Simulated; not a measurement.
# AlV3 (Fm-3m): from the first guess to the electronic structure

What volume does AlV3 (Fm-3m) take, and is it a metal or an insulator at this level? The pressure is brought towards zero step by step, and the electronic structure follows.

Program: an electronic-structure code. Level of theory: DFT LDA, scalar-relativistic, plane waves, PAW. These are calculated values, not measurements.

**What was measured.**

From “Antiferromagnetic phase of the gapless semiconductor V3Al”, 2015, arxiv:1502.07318, for a bulk crystal of AlV3: lattice constant a 6.144 ± 0.012 Å.

The runs below are set against these values where they give the same quantity.

**1. The starting structure**

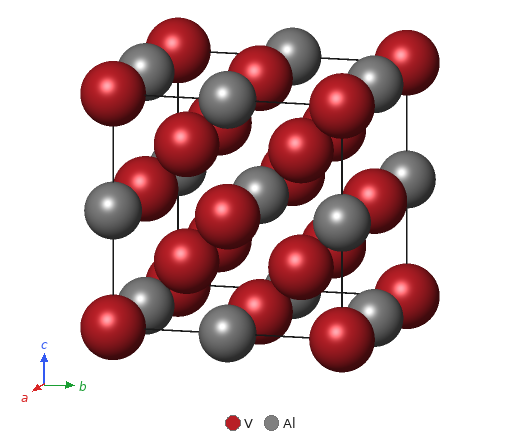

Start, viewed slightly off an axis; vanadium red, aluminium grey. Atoms on the faces are drawn again on the opposite ones. The cell drawn here is the conventional one.

As a file:

```
V Al
1.0
     0.00000    2.93452    2.93452
     2.93452    0.00000    2.93452
     2.93452    2.93452    0.00000
V Al
3 1
Direct
  0.75000 0.75000 0.75000
  0.25000 0.25000 0.25000
  0.00000 0.00000 0.00000
  0.50000 0.50000 0.50000
```

Starting moments: V 1.00 μB.

**2. At the starting volume**

Contents of input.yaml:

```yaml
crystal:
  lattice:
    - [0.0, 2.93452479, 2.93452479]
    - [2.93452479, 0.0, 2.93452479]
    - [2.93452479, 2.93452479, 0.0]
  atoms:
    - { symbol: V, position: [0.75, 0.75, 0.75], spin: 1.0 }
    - { symbol: V, position: [0.25, 0.25, 0.25], spin: 1.0 }
    - { symbol: V, position: [0.0, 0.0, 0.0], spin: 1.0 }
    - { symbol: Al, position: [0.5, 0.5, 0.5] }
basis:
  ecutwfc: 420
  ecutrho_ratio: 4
kpoints:
  mp_grid: { grid: [12, 12, 12] }
hamiltonian:
  xc: lda
scf:
  occupations: { method: gaussian, width: 0.05 }
output:
  forces: true
  stress: true
  eigenvalues: true
  populations: true
magnetization:
  spin_polarized: true
```

On the command line:

```bash
dft run input.yaml --threads 2 --pin off --max-ram 5120MiB --backend cpu --events-out ev --progress --plain --runs-dir out
```

Log (excerpt; [...] marks lines left out):

```text
Warning: RAYON_NUM_THREADS=2 ignored (pool sized by the plan → 2); use --threads N
[...]
Pseudopotentials: kind: paw
Pseudopotential: V, paw, valence charge 13, recommended cutoff 420 eV (normal), V.paw
Pseudopotential: Al, paw, valence charge 3, recommended cutoff 420 eV (normal), Al.paw
Functional definition: SPW92
[...]
Crystal: 4 atoms, lattice volume = 50.541 Å³
Basis set: ecut = 420 eV, 965 PW (Γ)
Bands: 27, of which v1, the nominal top of the filled ones, is band 21 counted from 1 (20 counted from 0)
Symmetry: 48 space group operations
Space group: Fm-3m (ITA 225), of the structure as read, at distance tolerance 3.7e-5 Å
Magnetic group: BNS 225.116 (UNI 1618), of the structure as read, at distance tolerance 3.7e-5 Å
k-points: 72 of 1728
[...]
Starting moments: Σ|m| = 3 μB on 3 of 4 sites
[...]
SCF iter   1: F=—  HF=-9095.420218 eV  |F-HF|=—  |Δ(HF+E_count)|=         —  Δρ=9.81e-2 (↑9.81e-2 ↓3.91e-2)  dr2=3.23e0  dr2_m=1.70e0  M=0.139 μB ∫|m|=0.304 μB  β_m=0.30  ethr=3.10e-3  ⟨swp⟩=5.2  Hψ=13914  notcnv=0
[...]
spin=Collinear: Kerker preconditioning applied to the charge; magnetization (m = ρ↑ − ρ↓) channel mixes plain (no charge-response kernel on spin).
[...]
Starting moments: Σ|m| = 9 μB on 3 of 4 sites
[...]
spin=Collinear: Kerker preconditioning applied to the charge; magnetization (m = ρ↑ − ρ↓) channel mixes plain (no charge-response kernel on spin).
[...]
spin-set hold released at iteration 10 (site moments contracting): the magnetisation degrees of freedom join the quasi-Newton model from the next iteration; the mixer history was flushed
[...]
WARN: the starting moments were not kept: the SCF closed with an absolute magnetisation of 1.5e-5 μB, where they sum to 3 μB in size (3 sites). That is at most 0.1 of that sum. Measured as dr2_m measures the in/out step, that magnetisation stands 5.6e-11 eV from none, at or under the [...]
SCF converged after 12 iterations
Magnetization: 0.0000 μB (21.0000 up, 21.0000 down)
Absolute magnetization: 0.0000 μB (∫|ρ↑−ρ↓|, with the PAW one-centre terms)
Spin contamination: 0.0000 ħ² per cell (⟨S²⟩ above its minimum at these occupations)
Per-site moments (μB) at R_I (Å): [(4.603854460780126e-6, 1.048316369172268), (4.603854460743841e-6, 1.0483163691722681), (-4.303956277169471e-6, 1.048316369172268), (2.0441838249130045e-7, 1.048316369172268)]
Free energy (F): -9094.505240 eV
[...]
E sigma→0 (E₀):  -9094.503541 eV
Entropy (-TS):   -0.003398 eV (-0.849 meV/atom)
Fermi energy:    15.654054 eV
[...]
--- Forces (eV/Å), atoms counted from 1 ---
  atom   1  V      0.00000000     0.00000000    -0.00000000
  atom   2  V     -0.00000000    -0.00000000    -0.00000000
  atom   3  V     -0.00000000     0.00000000     0.00000000
  atom   4  Al    -0.00000000     0.00000000     0.00000000
[...]
--- Stress (GPa, compression-positive) ---
        6.336356       0.000000      -0.000000
       -0.000000       6.336356       0.000000
       -0.000000      -0.000000       6.336356
  P = ⅓ Tr σ = 6.3364 GPa (63.364 kbar)
--- Band table (eV; the first three rows and the last of 144) ---
[...]
--- Löwdin populations: 4 sites ---
  site symbol       q [e]    m [muB]
     0      V     12.5776     0.0000
     1      V     12.5776     0.0000
     2      V     12.7606    -0.0000
     3     Al      3.7261     0.0000
  spilling = 0.008528 (of n_electrons = 42.000000)
```

Run time: 20 s. Hardware: 2 threads of Arm Neoverse V1, shared host; peak memory 0.47 GiB.

Read off: volume 12.635 Å³/atom, pressure 6.34 GPa, no gap, no moment left.

**3. Next volume: 13.169 Å³/atom**

Contents of input.yaml:

```yaml
crystal:
  lattice:
    - [0.0, 2.9752766759, 2.9752766759]
    - [2.9752766759, 0.0, 2.9752766759]
    - [2.9752766759, 2.9752766759, 0.0]
  atoms:
    - { symbol: V, position: [0.75, 0.75, 0.75], spin: 0.05 }
    - { symbol: V, position: [0.25, 0.25, 0.25], spin: 0.05 }
    - { symbol: V, position: [0.0, 0.0, 0.0], spin: 0.05 }
    - { symbol: Al, position: [0.5, 0.5, 0.5] }
basis:
  ecutwfc: 420
  ecutrho_ratio: 4
kpoints:
  mp_grid: { grid: [12, 12, 12] }
hamiltonian:
  xc: lda
scf:
  occupations: { method: gaussian, width: 0.05 }
output:
  forces: true
  stress: true
  eigenvalues: true
  populations: true
magnetization:
  spin_polarized: true
```

On the command line:

```bash
dft run input.yaml --threads 2 --pin off --max-ram 5120MiB --backend cpu --events-out ev --progress --plain --runs-dir out
```

Log (excerpt; [...] marks lines left out):

```text
Warning: RAYON_NUM_THREADS=2 ignored (pool sized by the plan → 2); use --threads N
[...]
Pseudopotentials: kind: paw
Pseudopotential: V, paw, valence charge 13, recommended cutoff 420 eV (normal), V.paw
Pseudopotential: Al, paw, valence charge 3, recommended cutoff 420 eV (normal), Al.paw
Functional definition: SPW92
[...]
Crystal: 4 atoms, lattice volume = 52.676 Å³
Basis set: ecut = 420 eV, 965 PW (Γ)
Bands: 26, of which v1, the nominal top of the filled ones, is band 21 counted from 1 (20 counted from 0)
Symmetry: 48 space group operations
Space group: Fm-3m (ITA 225), of the structure as read, at distance tolerance 3.7e-5 Å
Magnetic group: BNS 225.116 (UNI 1618), of the structure as read, at distance tolerance 3.7e-5 Å
k-points: 72 of 1728
[...]
Starting moments: Σ|m| = 0.15 μB on 3 of 4 sites
[...]
SCF iter   1: F=—  HF=-9095.330451 eV  |F-HF|=—  |Δ(HF+E_count)|=         —  Δρ=4.54e-2 (↑4.54e-2 ↓4.09e-2)  dr2=3.35e0  dr2_m=4.23e-3  M=0.007 μB ∫|m|=0.016 μB  β_m=0.30  ethr=3.10e-3  ⟨swp⟩=5.2  Hψ=13750  notcnv=0
[...]
WARN: the starting moments were not kept: 1 of 3 ended reversed and 1 kept their direction, counting a site from 0.1 of the cell's largest site moment. The largest reversed, site 0 (counted from 0, in the order of the report's site_moments_mub), started with +0.05 μB and closes at -6.3e-1 [...]
Per-site moments (μB) at R_I (Å): [(-0.63369722267386, 1.062874388654397), (0.633700372880919, 1.062874388654397), (-2.559000305636899e-6, 1.062874388654397), (-3.998669246100692e-10, 1.062874388654397)]
Free energy (F): -9094.546359 eV
[...]
E sigma→0 (E₀):  -9094.546312 eV
Entropy (-TS):   -0.000093 eV (-0.023 meV/atom)
Fermi energy:    14.949925 eV
[...]
--- Forces (eV/Å), atoms counted from 1 ---
  atom   1  V     -0.00000000     0.00000000     0.00000000
  atom   2  V      0.00000000    -0.00000000    -0.00000000
  atom   3  V      0.00000000     0.00000000     0.00000000
  atom   4  Al    -0.00000000     0.00000000     0.00000000
[...]
--- Stress (GPa, compression-positive) ---
       -1.154814       0.000000      -0.000000
       -0.000000      -1.154814      -0.000000
        0.000000      -0.000000      -1.154814
  P = ⅓ Tr σ = -1.1548 GPa (-11.548 kbar)
--- Band table (eV; the first three rows and the last of 144) ---
[... band rows left out ...]
[...]
--- Löwdin populations: 4 sites ---
  site symbol       q [e]    m [muB]
     0      V     12.5602    -0.7784
     1      V     12.5602     0.7784
     2      V     12.7477    -0.0000
     3     Al      3.7656     0.0000
  spilling = 0.008724 (of n_electrons = 42.000000)
```

Wall time 72 s (2 threads of Arm Neoverse V1, shared host); peak memory 0.77 GiB.

This gives: volume 13.169 Å³/atom, pressure -1.15 GPa, gap on the mesh 0.18 eV, moments in the atoms' spheres V -0.63, 0.63 μB.

**4. Volume 13.078 Å³/atom**

Contents of input.yaml:

```yaml
crystal:
  lattice:
    - [0.0, 2.9684391874, 2.9684391874]
    - [2.9684391874, 0.0, 2.9684391874]
    - [2.9684391874, 2.9684391874, 0.0]
  atoms:
    - { symbol: V, position: [0.75, 0.75, 0.75], spin: -0.7 }
    - { symbol: V, position: [0.25, 0.25, 0.25], spin: 0.7 }
    - { symbol: V, position: [0.0, 0.0, 0.0], spin: 0.05 }
    - { symbol: Al, position: [0.5, 0.5, 0.5] }
basis:
  ecutwfc: 420
  ecutrho_ratio: 4
kpoints:
  mp_grid: { grid: [12, 12, 12] }
hamiltonian:
  xc: lda
scf:
  occupations: { method: gaussian, width: 0.05 }
output:
  forces: true
  stress: true
  eigenvalues: true
  populations: true
magnetization:
  spin_polarized: true
```

On the command line:

```bash
dft run input.yaml --threads 2 --pin off --max-ram 5120MiB --backend cpu --events-out ev --progress --plain --runs-dir out
```

Log (excerpt; [...] marks lines left out):

```text
Warning: RAYON_NUM_THREADS=2 ignored (pool sized by the plan → 2); use --threads N
[...]
Pseudopotentials: kind: paw
Pseudopotential: V, paw, valence charge 13, recommended cutoff 420 eV (normal), V.paw
Pseudopotential: Al, paw, valence charge 3, recommended cutoff 420 eV (normal), Al.paw
Functional definition: SPW92
[...]
Crystal: 4 atoms, lattice volume = 52.314 Å³
Basis set: ecut = 420 eV, 965 PW (Γ)
Bands: 27, of which v1, the nominal top of the filled ones, is band 21 counted from 1 (20 counted from 0)
Symmetry: 24 space group operations
Space group: F-43m (ITA 216), of the structure as read, at distance tolerance 3.7e-5 Å
Magnetic group: BNS 216.74 (UNI 1576), of the structure as read, at distance tolerance 3.7e-5 Å
k-points: 72 of 1728 (time reversal used)
[...]
Starting moments: Σ|m| = 1.45 μB on 3 of 4 sites
[...]
Free energy (F): -9094.547588 eV
[...]
E sigma→0 (E₀):  -9094.547534 eV
Entropy (-TS):   -0.000108 eV (-0.027 meV/atom)
Fermi energy:    15.070855 eV
[...]
--- Forces (eV/Å), atoms counted from 1 ---
  atom   1  V     -0.00000000     0.00000000     0.00000000
  atom   2  V      0.00000000    -0.00000000     0.00000000
  atom   3  V      0.00000000     0.00000000     0.00000000
  atom   4  Al    -0.00000000     0.00000000     0.00000000
[...]
--- Stress (GPa, compression-positive) ---
        0.072714      -0.000000      -0.000000
       -0.000000       0.072714      -0.000000
       -0.000000      -0.000000       0.072714
  P = ⅓ Tr σ = 0.0727 GPa (0.727 kbar)
--- Band table (eV; the first three rows and the last of 144) ---
[...]
--- Löwdin populations: 4 sites ---
  site symbol       q [e]    m [muB]
     0      V     12.5626    -0.7475
     1      V     12.5628     0.7476
     2      V     12.7497    -0.0000
     3     Al      3.7600    -0.0000
  spilling = 0.008687 (of n_electrons = 42.000000)
```

Wall time 21 s (2 threads of Arm Neoverse V1, shared host); peak memory 0.53 GiB.

Result: volume 13.078 Å³/atom, pressure 0.07 GPa, gap on the mesh 0.18 eV, moments in the atoms' spheres V -0.61, 0.61 μB.

**5. The volume search in one table**

| step | level | mesh | relaxed | volume (Å³/atom) | pressure (GPa) |
| --- | --- | --- | --- | --- | --- |
| 2 | LDA | 12×12×12 | nothing | 12.635 | 6.34 |
| 3 | LDA | 12×12×12 | nothing | 13.169 | -1.15 |
| 4 | LDA | 12×12×12 | nothing | 13.078 | 0.07 |

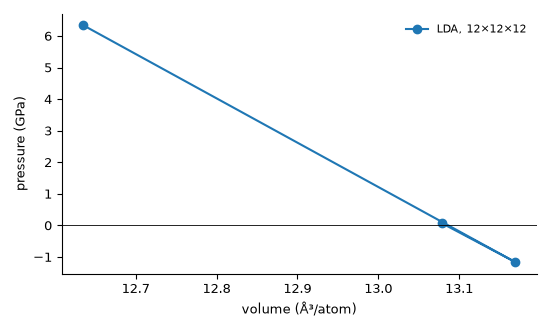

Pressure against volume, run by run.

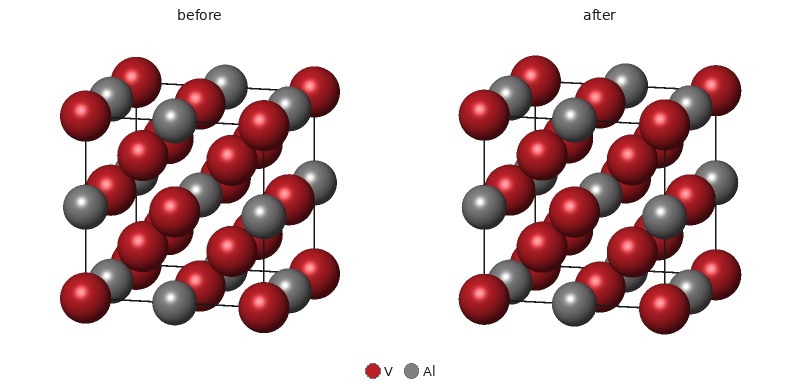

Before and after, drawn at the same scale. Drawn in the start's conventional cell.

How the cell compares, before and after:

| cell as typed | before | after | change |
| --- | --- | --- | --- |
| a (Å) | 4.150 | 4.198 | +1.2 % |
| b (Å) | 4.150 | 4.198 | +1.2 % |
| c (Å) | 4.150 | 4.198 | +1.2 % |
| volume (Å³/atom) | 12.635 | 13.078 | +3.5 % |
| shortest distance (Å) | 2.541 | 2.571 | +1.2 % |
| space group | Fm-3m | Fm-3m | same |

[end of part 1 of 2]
